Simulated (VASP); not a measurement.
# Electron bands of ZnO under strain

ZnO (space group P6₃mc, No. 186), a = 3.249 Å and c = 5.206 Å. Computed with PBE in VASP (10 × 10 × 6 k-points). Changes of the cell edges count from the unstrained cell. Each panel has its zero at its own valence-band top.

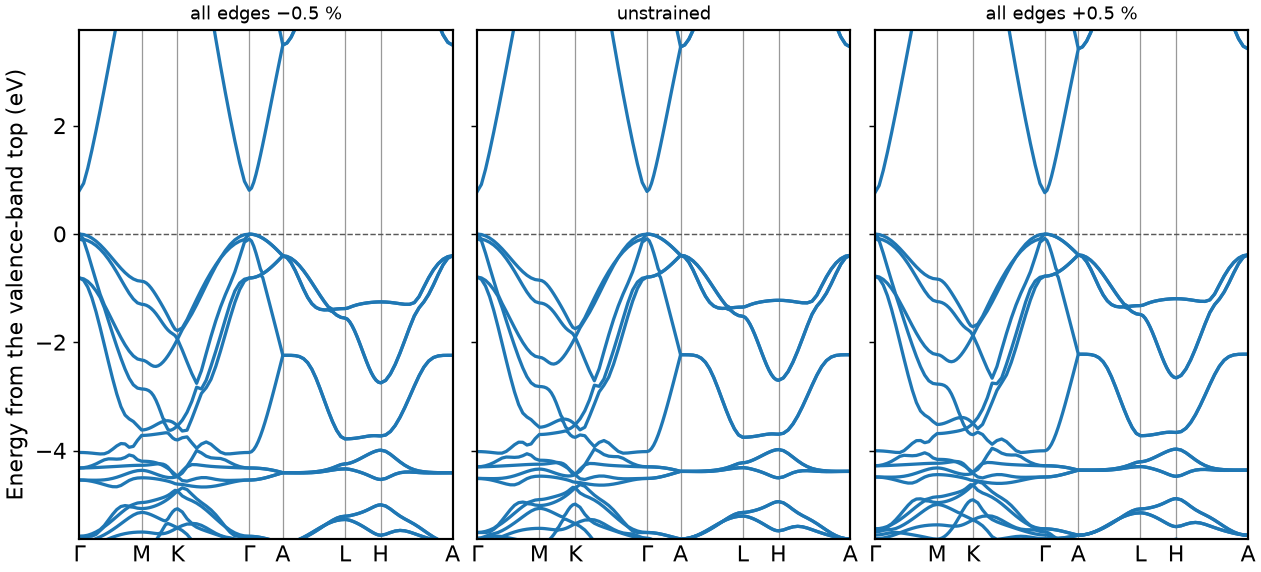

| cell | gap on the path (eV) | smallest vertical gap (eV) | valence top | conduction bottom |
| --- | --- | --- | --- | --- |
| all edges −0.5 % | 0.81 | 0.81 | Γ | Γ |
| unstrained | 0.79 | 0.79 | Γ | Γ |
| all edges +0.5 % | 0.77 | 0.77 | Γ | Γ |

The gap on this path is largest at all edges −0.5 %, 0.81 eV, and smallest at all edges +0.5 %, 0.77 eV. PBE as a rule gives too small a gap, so the measured one is probably larger.

What the underlying runs cost (VASP, SCF and bands, PBE, ZnO, 4 atoms, k-mesh 10×10×6, cutoff 520 eV): 3 runs, 31 to 35 s each, on 4 MPI ranks of Intel Xeon Platinum 8259CL at 2.50GHz (Skylake/Cascade Lake), shared host.
